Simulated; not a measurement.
# Single-point calculation of AlNi₃

The run: single-point calculation of AlNi₃ (4 atoms in the cell). Method and program: DFT PBE, scalar-relativistic, plane waves, PAW, spin-polarised.

The structure derives from a Materials Project entry.

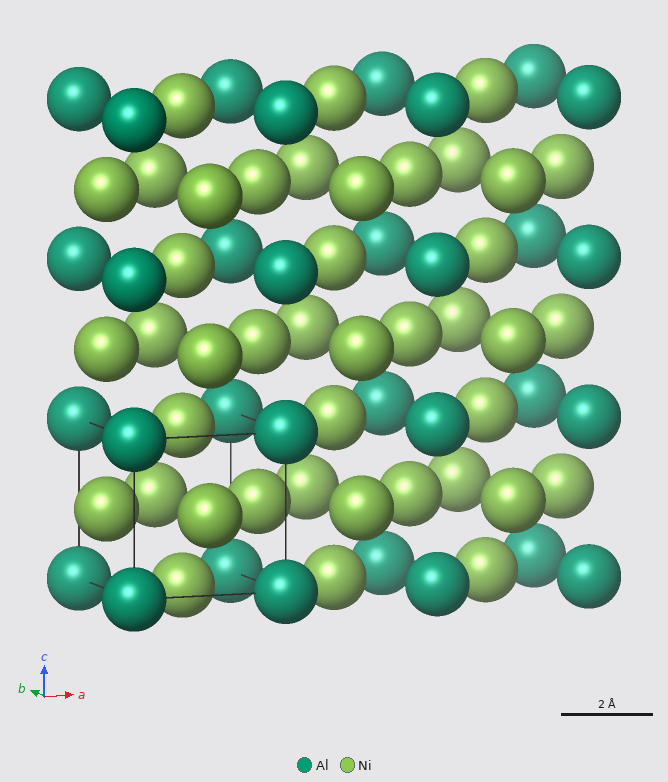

Fig. 1: The input geometry (spheres-only view of the cell of the calculation, repeated 3 × 1 × 3, seen slightly off an axis).

### Input
```yaml
crystal:
  lattice:
    - [3.566589206, 0.0, 0.0]
    - [0.0, 3.566589206, 0.0]
    - [0.0, 0.0, 3.566589206]
  atoms:
    - { symbol: Al, position: [0.0, 0.0, 0.0] }
    - { symbol: Ni, position: [0.0, 0.5, 0.5], spin: 0.31 }
    - { symbol: Ni, position: [0.5, 0.0, 0.5], spin: 0.31 }
    - { symbol: Ni, position: [0.5, 0.5, 0.0], spin: 0.31 }
basis:
  ecutwfc: 420
  ecutrho_ratio: 4
kpoints:
  mp_grid: { grid: [12, 12, 12] }
hamiltonian:
  xc: pbe
scf:
  occupations: { method: fermi_dirac, width: 0.05 }
  lower_state_search: "off"
output:
  forces: true
  stress: true
  eigenvalues: true
  populations: true
  eigenstates:
    nscf_kmesh: { grid: [14, 14, 14] }
    top_band: c42
    magnetocrystalline_anisotropy: {}
magnetization:
  spin_polarized: true
checkpoint:
  read: start.run
  write: ck
  compress: false
  write_wavefunctions: false
  write_every: 100000
```

Hardware: 2 threads of Arm Neoverse V1, 24 GiB of memory available, shared host.

Launch command:
```bash
dft run input.yaml --threads 2 --pin off --max-ram 5120MiB --backend cpu --events-out ev --progress --plain --runs-dir out
```

### What the program printed
```
Engine: dft, aarch64-unknown-linux-gnu
Pseudopotentials: kind: paw
Pseudopotential: Al, paw, valence charge 3, recommended cutoff 420 eV (normal), Al.paw
Pseudopotential: Ni, paw, valence charge 18, recommended cutoff 420 eV (normal), Ni.paw
Functional definition: PBE
  parameter kappa = 0.804
  parameter beta = 0.06672455060314922
  exchange = pbe_x(kappa = kappa, mu = beta*pi^2/3)
  correlation = pbe_c(beta = beta)
Crystal: 4 atoms, lattice volume = 45.369 Å³
Basis set: ecut = 420 eV, 895 PW (Γ), exchange–correlation on 48×48×48 points (8 copies of the dense FFT grid, shifted against one another)
Bands: 35, of which v1, the nominal top of the filled ones, is band 29 counted from 1 (28 counted from 0)
Symmetry: 48 space group operations
Space group: Pm-3m (ITA 221), of the structure as read, at distance tolerance 3.6e-5 Å
Magnetic group: BNS 221.92 (UNI 1594), of the structure as read, at distance tolerance 3.6e-5 Å
k-points: 84 of 1728
Non-local potential: Al, projectors of the file, l = 0: 2, l = 1: 2, l = 2: 1
Non-local potential: Ni, projectors of the file, l = 0: 3, l = 1: 2, l = 2: 3, l = 3: 1
PAW form: soft (Blöchl's): semilocal exchange-correlation on the pseudo side does not see the compensation charge
PAW one-centre angular grid: Al, 110 points (default); XC on 64 Gauss nodes
PAW one-centre angular grid: Ni, 590 points (default); XC on 64 Gauss nodes
Initial density: read from a saved state, or passed on in memory by an earlier SCF of this step, an earlier step, the calling program or the single point that the run made first
Stability of the state it starts from, as read at its close in the collinear treatment: not read negative (Ritz values of 1 − χ₀K, real part plus size of imaginary part, from 0.65 to 0.90, by its mixing steps under the symmetry group of the SCF that read it); its run was given moments
Starting moments: Σ|m| = 0.93 μB on 3 of 4 sites; this step starts from the density that it was given
Initial wavefunctions: pseudopotential atomic-orbital guess
Functional: x = pbe(κ = 0.804, μ = 0.2195149727645171), c = pbe(β = 0.06672455060314922)
iter 1 solved again at ethr=3.66e-8 eV; its pass at ethr=3.10e-3 eV (dr2=2.08e-5 eV) is discarded
SCF iter   1: F=—  HF=-18058.404870 eV  |F-HF|=—  |Δ(HF+E_count)|=         —  Δρ=9.94e-4 (↑8.99e-4 ↓9.94e-4)  dr2=2.45e-6  dr2_m=3.70e-4  M=0.735 μB ∫|m|=0.937 μB  β_m=0.30  ethr=3.66e-8  ⟨swp⟩=3.0  Hψ=37658  notcnv=0
preconditioner: auto → Kerker (q_TF=auto, 2.834 Å⁻¹)  [metal: Δε(μ)=0.011 eV  Ē_g=7.359 eV  σ=0.050 eV  W_gap=0.06  n_scr=18 (ndim 8)  ℏωp=31.7 eV  f_vac=0.000  D(μ)=3.19/eV (n_scr^D=32)]
spin=Collinear: Kerker preconditioning applied to the charge; magnetization (m = ρ↑ − ρ↓) channel mixes plain (no charge-response kernel on spin).
SCF iter   2: F=—  HF=-18058.404903 eV  |F-HF|=—  |Δ(HF+E_count)|=   3.30e-5  Δρ=8.41e-4 (↑7.83e-4 ↓8.41e-4)  dr2=1.29e-6  dr2_m=2.73e-4  M=0.732 μB ∫|m|=0.934 μB  β_m=0.36  ethr=4.30e-9  ⟨swp⟩=2.0  Hψ=7786  notcnv=0
SCF iter   3: F=—  HF=-18058.404974 eV  |F-HF|=—  |Δ(HF+E_count)|=   7.18e-5  Δρ=4.76e-4 (↑3.05e-4 ↓4.76e-4)  dr2=8.20e-6  dr2_m=6.33e-5  M=0.725 μB ∫|m|=0.921 μB  β_m=0.51  ethr=2.26e-9  ⟨swp⟩=2.3  Hψ=10854  notcnv=0
SCF iter   4: F=—  HF=-18058.404991 eV  |F-HF|=—  |Δ(HF+E_count)|=   1.70e-5  Δρ=6.99e-5 (↑6.99e-5 ↓5.37e-5)  dr2=6.34e-7  dr2_m=1.17e-6  M=0.718 μB ∫|m|=0.910 μB  β_m=0.69  ethr=2.26e-9  ⟨swp⟩=2.5  Hψ=11184  notcnv=0
SCF iter   5: F=—  HF=-18058.404992 eV  |F-HF|=—  |Δ(HF+E_count)|=   7.87e-7  Δρ=3.03e-5 (↑1.79e-5 ↓3.03e-5)  dr2=1.48e-7  dr2_m=2.24e-7  M=0.718 μB ∫|m|=0.910 μB  β_m=0.85  ethr=1.11e-9  ⟨swp⟩=2.0  Hψ=9280  notcnv=0
iter 6 did not close the SCF: its close was put off for a magnetic moment that had not settled (scf_convergence_deferred on its scf_iter line)
SCF iter   6: F=-18058.404992 eV  HF=-18058.404992 eV  |F-HF|=5.25e-8  |Δ(HF+E_count)|=   2.64e-7  Δρ=1.15e-5 (↑6.99e-6 ↓1.15e-5)  dr2=6.38e-8  dr2_m=9.40e-9  M=0.718 μB ∫|m|=0.909 μB  β_m=0.92  ethr=1.75e-10  ⟨swp⟩=4.4  Hψ=20791  notcnv=0
SCF iter   7: F=-18058.404992 eV  HF=-18058.404992 eV  |F-HF|=1.02e-9  |Δ(HF+E_count)|=   3.17e-9  Δρ=1.22e-6 (↑1.22e-6 ↓7.13e-7)  dr2=9.71e-10  dr2_m=1.61e-10  M=0.718 μB ∫|m|=0.909 μB  ethr=1.12e-10  ⟨swp⟩=2.1  Hψ=18546  notcnv=0
SCF 1 converged in 7 iterations: F = -18058.404992 eV  dr2 = 9.71e-10
  greatest PAW one-centre occupation: 1.001 electrons in one spin orbital (limit 2), on the Ni atom at site 3 (counted from 0), in its partial waves of l = 1
NSCF: frozen V_eff on 120 k-points
Magnetocrystalline anisotropy: 0 of 120 k-points coupled
Magnetocrystalline anisotropy: 64 of 120 k-points coupled
Magnetocrystalline anisotropy: 120 of 120 k-points coupled
WARN: output.eigenstates.magnetocrystalline_anisotropy: its error can be most of it. The directions' energies differ by 3.60e-8 eV, and taking the induced magnetisation to first order in the spin–orbit coupling leaves an estimated error of 1.19e-7 eV. Compare self-consistent runs with magnetization.spin_orbit
SCF converged after 7 iterations
Magnetization: 0.7183 μB (28.8591 up, 28.1409 down)
Absolute magnetization: 0.9098 μB (∫|ρ↑−ρ↓|, with the PAW one-centre terms)
Spin contamination: 0.0129 ħ² per cell (⟨S²⟩ above its minimum at these occupations)
Per-site moments (μB) at R_I (Å): [(-0.016956466058486608, 1.0403082579736045), (0.267394670650033, 1.0403082579736045), (0.2673946706500328, 1.0403082579736045), (0.2673946706500332, 1.0403082579736045)]
Free energy (F): -18058.404992 eV
Harris-Foulkes:  -18058.404992 eV  (|F-HF|=1.02e-9)
Internal energy: -18058.377512 eV  (E = F + TS)
E sigma→0 (E₀):  -18058.391252 eV
Entropy (-TS):   -0.027480 eV (-6.870 meV/atom)
Fermi energy:    15.742154 eV
--- Per-component energies (eV) ---
  E_band       = -938.330030
  E_kinetic    = 876.217126
  E_local      = -12034.337353  (includes V_loc(G=0)·N_el)
  E_nonlocal   = 1917.867352
  E_hartree    = 5123.284908
  E_xc         = -296.312208
  E_vxc        = -359.886273  (∫ρ·V_xc dr)
  E_paw        = -5359.306949  (= ΣΔE_a)
  E_vpaw       = -1584.764040  (= ΣTr[D̂ρ^β])
  E_aug_tail   = 0.001408  (compensation charges beyond the density's cutoff)
  E_ewald      = -8285.791796
  E_smearing   = -0.027480  (= −TS)
  E_closure    = 0.000000  (closes the sum)
  Σ components = -18058.404992   (vs F -18058.404992, Δ=0.00e0)
--- Forces (eV/Å), atoms counted from 1 ---
  atom   1  Al    -0.00000000    -0.00000000    -0.00000000
  atom   2  Ni     0.00000000     0.00000000    -0.00000000
  atom   3  Ni    -0.00000000    -0.00000000    -0.00000000
  atom   4  Ni    -0.00000000    -0.00000000     0.00000000
  max |Σ_I F_I| component: 5.00e-29 eV/Å
--- Stress (GPa, compression-positive) ---
        0.025049       0.000000       0.000000
        0.000000       0.025049       0.000000
        0.000000       0.000000       0.025049
  P = ⅓ Tr σ = 0.0250 GPa (0.250 kbar)
--- Band table (eV; the first three rows and the last of 168) ---
  k-point 0 ↑: bands = ["-87.3888", "-87.3607", "-87.3607", "-47.8333", "-47.8333", "-47.8333", "-47.7602", "-47.7602", "-47.7602", "-47.7035", "-47.7035", "-47.7035", "5.7636", "11.4272", "12.0981", "12.0981", "12.4460", "12.4460", "12.4460", "14.3643", "14.3643", "14.3643", "15.1786", "15.1786", "15.4766", "15.6495", "15.6495", "15.6495", "16.5583", "16.5583", "16.5583", "22.2156", "22.2156", "22.9325", "27.8606"]
  k-point 1 ↑: bands = ["-87.3884", "-87.3611", "-87.3607", "-47.8321", "-47.8321", "-47.8313", "-47.7605", "-47.7605", "-47.7603", "-47.7057", "-47.7044", "-47.7044", "5.8482", "11.4531", "12.0467", "12.1515", "12.4599", "12.4599", "12.4656", "14.3161", "14.3161", "14.3429", "15.1296", "15.1797", "15.4437", "15.4437", "15.4459", "15.6495", "16.2057", "16.8741", "16.8741", "22.2110", "22.4802", "23.2389", "27.4560"]
  k-point 2 ↑: bands = ["-87.3871", "-87.3623", "-87.3607", "-47.8285", "-47.8285", "-47.8253", "-47.7615", "-47.7615", "-47.7605", "-47.7123", "-47.7070", "-47.7070", "6.1001", "11.4722", "11.9096", "12.3056", "12.5000", "12.5000", "12.5217", "14.1837", "14.1837", "14.2820", "14.9536", "15.1307", "15.1307", "15.1792", "15.3577", "15.5227", "15.6497", "17.5114", "17.5114", "22.1977", "22.6915", "24.4033", "26.2686"]
  k-point 83 ↓: bands = ["-87.0320", "-87.0320", "-87.0320", "-47.5234", "-47.5234", "-47.5234", "-47.4877", "-47.4121", "-47.4121", "-47.4121", "-47.3227", "-47.3227", "10.1498", "11.9813", "11.9813", "11.9813", "13.6410", "13.6410", "13.6410", "13.9683", "13.9683", "13.9683", "14.5979", "14.5979", "14.5979", "14.8682", "14.8682", "15.4780", "15.8624", "15.8624", "15.8624", "19.1763", "19.8924", "19.8924", "19.8924"]
--- Löwdin populations: 4 sites ---
  site symbol       q [e]    m [muB]
     0     Al      3.5589    -0.0455
     1     Ni     17.6230     0.2643
     2     Ni     17.6230     0.2643
     3     Ni     17.6230     0.2643
  spilling = 0.010038 (of n_electrons = 57.000000)
```

### File populations.tsv
```
# site	symbol	l	j	q_up	q_dn
# orbitals = lowdin
# n_electrons = 57.000000
# spilling = 0.010038
0	Al	0_3S	-	0.585099	0.583862
0	Al	1_3P	-	1.171615	1.218365
1	Ni	0_3S	-	0.994040	0.994139
1	Ni	0_4S	-	0.363962	0.370443
1	Ni	1_3P	-	2.997378	2.997480
1	Ni	2_3D	-	4.588254	4.317263
2	Ni	0_3S	-	0.994040	0.994139
2	Ni	0_4S	-	0.363962	0.370443
2	Ni	1_3P	-	2.997378	2.997480
2	Ni	2_3D	-	4.588254	4.317263
3	Ni	0_3S	-	0.994040	0.994139
3	Ni	0_4S	-	0.363962	0.370443
3	Ni	1_3P	-	2.997378	2.997480
3	Ni	2_3D	-	4.588254	4.317263
```

### Key numbers

- outcome: converged
- space group (tolerance 0.01 Å): Pm-3m (221)
- electrons treated: 57
- free energy: −18058.4050 eV
- Fermi energy: 15.742 eV
- gap on the k-point mesh: none (metallic)
- net moment of the cell: 0.72 μB
- integrated absolute moment: 0.91 μB
- pressure: 0.03 GPa
- largest force (length of the vector): under 0.001 eV/Å
- wall time: 90 s (CPU time 3 min)
- peak memory: 0.84 GiB
